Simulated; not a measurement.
**Geometry relaxation, with input and output: CH2F2**

System: CH2F2.
Method: RKS PBE0-D4/def2-TZVP.

Figures and captions count atoms from 1; the log counts them from 0 in places.

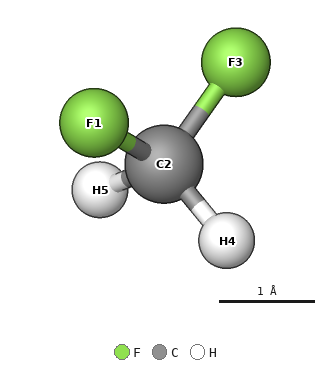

Figure 1. The starting structure (ball-and-stick view, seen at a tilt; atoms are numbered from 1 in the order of the input). Bond lengths as drawn: C–F 1.37 Å and C–H 1.09 Å.

## Input
```yaml
crystal:
  periodic: [false, false, false]
  atoms:
    - {symbol: F, position_ang: [-0.442590, 0.996478, -0.171650]}
    - {symbol: C, position_ang: [0.003829, -0.005189, 0.645758]}
    - {symbol: F, position_ang: [0.440509, -0.993529, -0.192840]}
    - {symbol: H, position_ang: [0.844846, 0.361774, 1.233038]}
    - {symbol: H, position_ang: [-0.830285, -0.381635, 1.236883]}
basis:
  gaussian: {orbitals: def2-TZVP}
hamiltonian: {xc: pbe0, dispersion: d4}
relax: {f_tol: 0.005, max_steps: 200}
```

Machine: 4 threads of Arm Neoverse V1, 23 GiB of memory available, shared host.

Command:
```bash
dft run in.yaml --threads 4 --pin off --events-out ev --progress --plain --max-ram 9574MiB
```

## Output
```
Functional definition: PBE0
  name "PBE0"
  cite "Adamo & Barone, J. Chem. Phys. 110, 6158 (1999) doi:10.1063/1.478522"
  cite "Perdew, Burke & Ernzerhof, Phys. Rev. Lett. 77, 3865 (1996) doi:10.1103/PhysRevLett.77.3865"
  parent pbe
  parameter a = 0.25
  parameter kappa = 0.804
  parameter beta = 0.06672455060314922
  exchange = (1 - a)*pbe_x(kappa = kappa, mu = beta*pi^2/3) + a*exact_x
  correlation = pbe_c(beta = beta)
580 factors; their error is unknown
mean field evaluation 1: about -6498.3787 eV, gradient 2.8e1 eV
mean field evaluation 2: about -6498.1581 eV, gradient 3.3e1 eV
mean field evaluation 4: about -6499.5166 eV, gradient 1.2e0 eV
mean field evaluation 8: about -6499.5356 eV, gradient 3.2e-1 eV
mean field evaluation 16: about -6499.5357 eV, gradient 7.9e-6 eV
mean field -6499.53572354 eV, -238.8535322964 hartree, gradient 7.9e-6 eV, S^2 0.000000; 0 other end points of the search recorded, 0 dependent functions left out
the calculation of the forces begins
reference -6499.53573967 eV, -238.8535328891 hartree; 13, 13 occupied and 92, 92 virtual orbitals, 580 factors
relax step   1: F+E_penalty+E_count = -6499.56535419 eV  Δ(F+E_penalty+E_count) = +0.000e0 eV  max|allowed force component| = 1.385e0 eV/Å  Δτ_max = 0.0000 Å  (24 SCF iters, accepted)
these checks for a lower state are left out or cut short: starts, cluster_reference, orbital_swaps, neighbouring_geometries, increment
580 factors; their error is unknown
mean field -6499.55621327 eV, -238.8542852804 hartree, gradient 1.8e-5 eV, S^2 0.000000; 0 other end points of the search recorded, 0 dependent functions left out
the calculation of the forces begins
reference -6499.55622948 eV, -238.8542858759 hartree; 13, 13 occupied and 92, 92 virtual orbitals, 580 factors
relax step   2: F+E_penalty+E_count = -6499.58583347 eV  Δ(F+E_penalty+E_count) = -2.048e-2 eV  max|allowed force component| = 5.531e-1 eV/Å  Δτ_max = 0.0163 Å  (28 SCF iters, accepted)
these checks for a lower state are left out or cut short: starts, cluster_reference, orbital_swaps, neighbouring_geometries, increment
580 factors; their error is unknown
mean field -6499.55947324 eV, -238.8544050821 hartree, gradient 1.8e-5 eV, S^2 0.000000; 0 other end points of the search recorded, 0 dependent functions left out
the calculation of the forces begins
reference -6499.55948953 eV, -238.8544056807 hartree; 13, 13 occupied and 92, 92 virtual orbitals, 580 factors
relax step   3: F+E_penalty+E_count = -6499.58909809 eV  Δ(F+E_penalty+E_count) = -3.265e-3 eV  max|allowed force component| = 3.507e-2 eV/Å  Δτ_max = 0.0066 Å  (28 SCF iters, accepted)
these checks for a lower state are left out or cut short: starts, cluster_reference, orbital_swaps, neighbouring_geometries, increment
580 factors; their error is unknown
mean field evaluation 32: about -6499.5424 eV, gradient 1.1e-4 eV
mean field -6499.55954337 eV, -238.8544076593 hartree, gradient 1.8e-5 eV, S^2 0.000000; 0 other end points of the search recorded, 0 dependent functions left out
the calculation of the forces begins
reference -6499.55955966 eV, -238.8544082578 hartree; 13, 13 occupied and 92, 92 virtual orbitals, 580 factors
relax step   4: F+E_penalty+E_count = -6499.58916811 eV  Δ(F+E_penalty+E_count) = -7.002e-5 eV  max|allowed force component| = 1.250e-2 eV/Å  Δτ_max = 0.0011 Å  (29 SCF iters, accepted)
these checks for a lower state are left out or cut short: starts, cluster_reference, orbital_swaps, neighbouring_geometries, increment
580 factors; their error is unknown
mean field -6499.55955005 eV, -238.8544079045 hartree, gradient 1.8e-5 eV, S^2 0.000000; 0 other end points of the search recorded, 0 dependent functions left out
the calculation of the forces begins
reference -6499.55956634 eV, -238.8544085032 hartree; 13, 13 occupied and 92, 92 virtual orbitals, 580 factors
relax step   5: F+E_penalty+E_count = -6499.58917570 eV  Δ(F+E_penalty+E_count) = -7.590e-6 eV  max|allowed force component| = 1.705e-3 eV/Å  Δτ_max = 0.0005 Å  (29 SCF iters, accepted)
580 factors; their error is unknown
mean field evaluation 64: about -6499.5596 eV, gradient 1.7e-4 eV
```

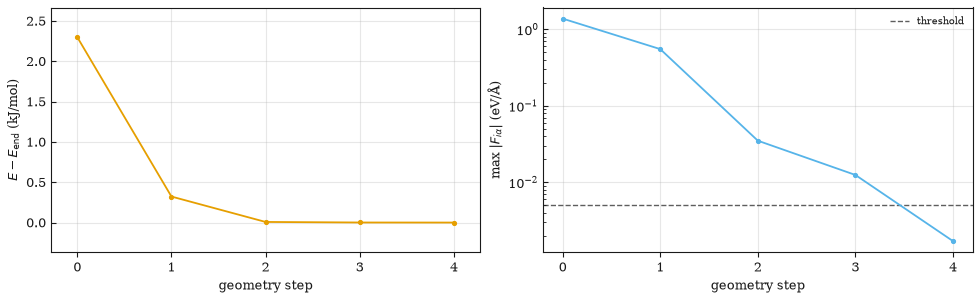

Figure 2. Progress of the relaxation, step by step (the first geometry is step 0 here and step 1 in the log).

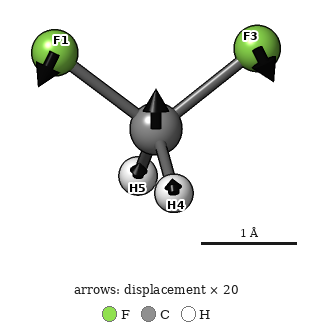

Figure 3. The starting structure with the displacements as black arrows, magnified 20 times (ball-and-stick view, seen at an oblique angle). The two geometries are laid on each other by the best rigid fit. The atom that moves furthest after the best rigid fit is C2 (0.022 Å). Largest moves by element: C 0.022 Å, F 0.020 Å, H 0.009 Å. Among the contacts that change: C2–F3 1.368 → 1.351 Å, C2–H4 1.089 → 1.093 Å. Among the angles that change: F1–C2–F3 105.5° → 108.6°. After 4 geometry steps the energy has fallen by 2.30 kJ/mol. The largest force component goes from 1.4 to 0.0017 eV/Å. (Atoms are counted from 1 in the order of the input.)

```
mean field -6499.55955005 eV, -238.8544079045 hartree, gradient 1.8e-5 eV, S^2 0.000000; 1 other end points of the search recorded, 0 dependent functions left out
the calculation of the forces begins
reference -6499.55956634 eV, -238.8544085032 hartree; 13, 13 occupied and 92, 92 virtual orbitals, 580 factors
Total energy: -6499.58919199 eV, -238.8554972260 hartree
Atom 0 at    -0.446166     1.004638    -0.153296 Å, force     0.000678    -0.001531    -0.000770 eV/Å
Atom 1 at     0.003696    -0.005016     0.624235 Å, force    -0.000009     0.000012    -0.001705 eV/Å
Atom 2 at     0.444306    -1.001985    -0.174668 Å, force    -0.000687     0.001544    -0.000737 eV/Å
Atom 3 at     0.840859     0.360085     1.225543 Å, force     0.000115     0.000034     0.001606 eV/Å
Atom 4 at    -0.826386    -0.379824     1.229374 Å, force    -0.000097    -0.000060     0.001607 eV/Å
Dipole moment:     0.002269    -0.003111     0.386679 e Å
```

## Trajectory as extended XYZ (Å, eV, eV/Å), 5 frames, from step=1 to step=5
```
5
Properties=species:S:1:pos:R:3:forces:R:3 step=1 energy=-6499.56535
F    -0.4426    0.9965   -0.1716    0.0889  -0.1970   0.6259
C     0.0038   -0.0052    0.6458   -0.0086   0.0112  -1.3855
F     0.4405   -0.9935   -0.1928   -0.0813   0.1867   0.6298
H     0.8448    0.3618    1.2330    0.0444   0.0190   0.0648
H    -0.8303   -0.3816    1.2369   -0.0434  -0.0199   0.0650
5
Properties=species:S:1:pos:R:3:forces:R:3 step=2 energy=-6499.58583
F    -0.4465    1.0053   -0.1585    0.0781  -0.1746   0.2432
C     0.0037   -0.0051    0.6315   -0.0034   0.0046  -0.5531
F     0.4445   -1.0025   -0.1799   -0.0751   0.1706   0.2468
H     0.8420    0.3606    1.2271    0.0283   0.0122   0.0315
H    -0.8275   -0.3803    1.2310   -0.0278  -0.0127   0.0316
5
Properties=species:S:1:pos:R:3:forces:R:3 step=3 energy=-6499.58910
F    -0.4458    1.0038   -0.1526   -0.0156   0.0351  -0.0221
C     0.0037   -0.0050    0.6249    0.0000   0.0000  -0.0007
F     0.4439   -1.0011   -0.1739    0.0154  -0.0347  -0.0229
H     0.8415    0.3604    1.2245    0.0016   0.0005   0.0228
H    -0.8270   -0.3801    1.2283   -0.0013  -0.0008   0.0229
5
Properties=species:S:1:pos:R:3:forces:R:3 step=4 energy=-6499.58917
F    -0.4462    1.0047   -0.1530    0.0000  -0.0001  -0.0028
C     0.0037   -0.0050    0.6245   -0.0001   0.0001  -0.0125
F     0.4443   -1.0020   -0.1744   -0.0001   0.0001  -0.0028
H     0.8411    0.3602    1.2251    0.0005   0.0001   0.0091
H    -0.8267   -0.3799    1.2289   -0.0004  -0.0003   0.0091
5
Properties=species:S:1:pos:R:3:forces:R:3 step=5 energy=-6499.58918
F    -0.4462    1.0046   -0.1533    0.0007  -0.0015  -0.0008
C     0.0037   -0.0050    0.6242    0.0000   0.0000  -0.0017
F     0.4443   -1.0020   -0.1747   -0.0007   0.0015  -0.0007
H     0.8409    0.3601    1.2255    0.0001   0.0000   0.0016
H    -0.8264   -0.3798    1.2294   -0.0001  -0.0001   0.0016
```

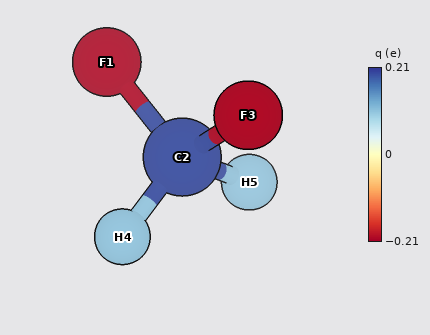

Figure 4. Mulliken charges, as the colour of each atom (ball-and-stick view, seen at a tilt; atoms are numbered from 1 in the order of the input; Mulliken charges depend strongly on the basis). By element: F −0.20, C +0.19 and H +0.10 e.

## Key numbers

```tsv
quantity	value
outcome	converged
total energy	−6499.5892 eV
mean-field energy	−6499.5596 eV
dispersion energy	−0.0296 eV
SCF solution under orbital rotations	stable
largest force (length of the vector) at the end	0.002 eV/Å
dipole moment	1.86 D
wall time	3.6 s (CPU time 12 s)
peak memory	0.4 GiB
```
